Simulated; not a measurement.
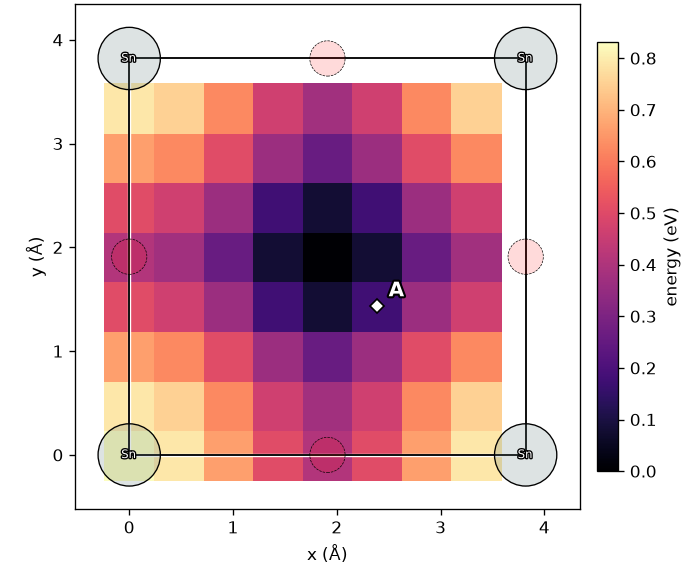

Cl on a two-dimensional sheet of SnO (4 atoms of substrate and one adsorbate in a 1 × 1 cell). 
- Cl is moved over the surface cell; relaxed at each place: the height of the adsorbate's atoms; substrate rigid; the origin of the map has the adsorbate above Sn4.
- Places are given modulo a cell vector. The map is drawn in real space over the plane of the surface.
- The grid has 8 × 8 points; 15 points were computed and 49 follow by symmetry.
- Energies: eV, counted from the lowest grid point.
- The magnetic moment jumps between some neighbouring points. With one adsorbate in each 1 × 1 cell, its nearest image is 3.8 Å away, so neighbouring adsorbates interact.
- Theory: DFT PBE+D3(BJ), scalar-relativistic, plane waves, PAW. Settings: cutoff 420 eV, k-mesh 7×7×1, gaussian smearing 0.05 eV, spin-polarised.

In the figure: one coloured cell a grid point, labelled circles for the atoms of the top layer and small ones for the second layer, the outline of one cell of the plane, the point A.

Q: Is A at rest? If not, where is it pushed?

A: A, at (5/8, 3/8) of the cell vectors, is not a stationary point. The computed force is 0.52 eV/Å in the plane, pointing up and left in the picture (components −0.37 and 0.37 eV/Å).

PAW datasets: the set soft_1.

A run of the calculation behind this (5 atoms in its input) took 35 min (wall time) on one thread of Arm Neoverse V1. Launch command: `dft run input.yaml --threads 1 --pin off --max-ram 3072MiB --backend cpu --events-out ev --progress --plain --runs-dir out`. The host was shared with other jobs. The program was a development build.
